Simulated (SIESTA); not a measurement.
# Energy of VRu along an even scaling of the cell

System: VRu (P4/mmm, 2 atoms in the cell).
Method: Kohn-Sham DFT of a periodic cell, PBE, PseudoDojo 0.4 standard, converted to PSML, spin-polarised (SIESTA 5.4.2).

The 7 runs differ only in the geometry, by an even scaling of the cell at fixed fractional positions. The structure derives from an entry of the Crystallography Open Database.

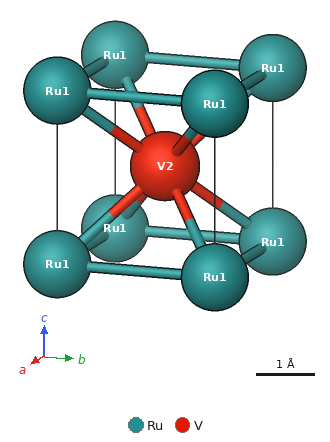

Figure 1. The structure of run 4 (ball-and-stick view of the cell of the calculation, seen slightly off an axis; atoms are numbered from 1 in the order of the input).

## Input of run 4
```
SystemName                      VRu
SystemLabel                     VRu
NumberOfSpecies                 2
NumberOfAtoms                   2
%block ChemicalSpeciesLabel
  1  44 Ru
  2  23 V
%endblock ChemicalSpeciesLabel

LatticeConstant                 1.0 Ang
%block LatticeVectors
     2.9440000000     0.0000000000     0.0000000000
     0.0000000000     2.9440000000     0.0000000000
     0.0000000000     0.0000000000     3.1260000000
%endblock LatticeVectors
AtomicCoordinatesFormat         Fractional
%block AtomicCoordinatesAndAtomicSpecies
     0.0000000000     0.0000000000     0.0000000000  1  Ru
     0.5000000000     0.5000000000     0.5000000000  2  V
%endblock AtomicCoordinatesAndAtomicSpecies

%block kgrid.MonkhorstPack
    9   0   0  0.0
    0   9   0  0.0
    0   0   9  0.0
%endblock kgrid.MonkhorstPack
XC.Functional                   GGA
XC.Authors                      PBE
PAO.BasisSize                   DZP
PAO.EnergyShift                 0.002 Ry
Mesh.Cutoff                     800 Ry
Spin                            polarized
%block DM.InitSpin
    1   1.000
    2   2.000
%endblock DM.InitSpin
OccupationFunction              FD
ElectronicTemperature           0.05 eV
MaxSCFIterations                200
SCF.MustConverge                false
SCF.Mixer.Method                Pulay
SCF.Mixer.Weight                0.1
SCF.Mixer.History               10
SCF.DM.Tolerance                5.0e-05
SCF.H.Tolerance                 1.0e-03 eV
WriteForces                     true
Charge.Mulliken                 end
Charge.Hirshfeld                end
Charge.Voronoi                  end
SaveRho                         true
SaveElectrostaticPotential      true
```

Command:
```bash
siesta VRu.fdf > VRu.out 2>&1
```

Run 6 has the same physical settings and fractional positions; its lattice vectors (Å) are:
```
   2.982741    0.000000    0.000000
   0.000000    2.982741    0.000000
   0.000000    0.000000    3.167136
```

## Results, with one run withheld

| run | volume per atom (Å³) | free energy per atom, from the lowest run given (meV) | pressure (GPa) |
| --- | --- | --- | --- |
| 1 | 12.734 | 56.14 | 20.72 |
| 2 | 13.005 | 26.86 | 13.99 |
| 3 | 13.276 | 8.60 | 7.82 |
| 4 | 13.547 | 0.00 | 2.42 |
| 5 | 13.818 | 0.02 | −2.40 |
| 6 | 14.089 | ? | ? |
| 7 | 14.360 | 22.47 | −10.47 |

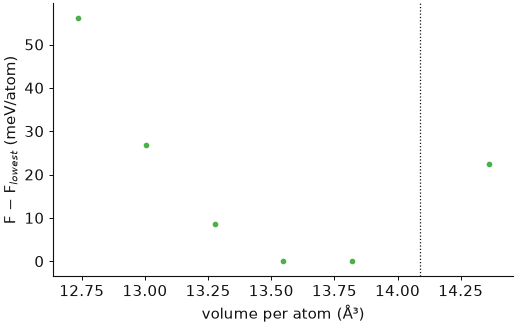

Figure 2. Free energy per atom of the runs given; the dotted line marks run 6.

Estimate the energy of run 6 from the others.

A cubic polynomial in V^(−2/3) (the Birch–Murnaghan form), fitted to the 6 runs given, misses them by at most 0.03 meV per atom. With x = V^(−2/3) − 0.17691 Å⁻², it reads F = 2.3086 + 3205.1 x + 7.7787e+05 x² + 1.823e+06 x³ (meV per atom). At run 6 it gives 7.82 meV per atom, and the run itself gives 7.81. The slope of the fit gives a pressure −dF/dV of −6.71 GPa there, and the run prints −6.73 GPa. The fit has its minimum at 13.679 Å³ per atom, where V d²F/dV² gives 244 GPa. Cell shape and fractional positions are held, so this is the stiffness under even scaling; the relaxed bulk modulus wasn't computed.

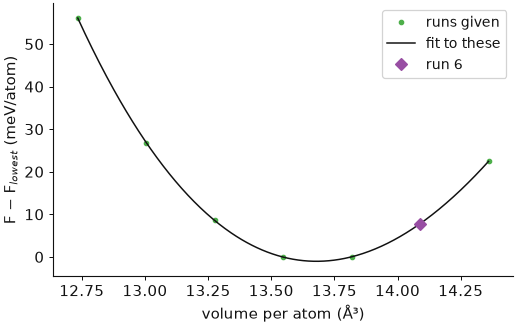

Figure 3. The fit and the withheld run.

## Some lines of the output (run 6)
```
[...]
outcell: Cell volume (Ang**3)        :     28.1772
stepf: Fermi-Dirac step function
siesta: Etot    =     -4751.457707
siesta: FreeEng =     -4751.475412
        iscf     Eharris(eV)        E_KS(eV)     FreeEng(eV)     dDmax    Ef(eV) dHmax(eV)
siesta: E_KS(eV) =            -4758.8722
siesta: E_KS - E_eggbox =     -4758.8722
siesta: Etot    =     -4758.872159
siesta: FreeEng =     -4758.897352
siesta:         Fermi =      -6.439505
siesta: Cell volume =         28.177206 Ang**3
    Orbital volume contribution        =           3.101843 eV
```

Notes: Points of doubt noted for this run: mulliken charges of long orbitals. With a small basis of atomic orbitals these values can differ much from converged plane-wave results.

Cost: 7 timed runs behind this (PBE single point; inputs of 2 atoms) took 3.9 to 6.5 min of wall time each (median 4.1 min), on one thread of AMD EPYC 9R14 (Zen 4). The hosts were shared with other jobs, which can slow a run.
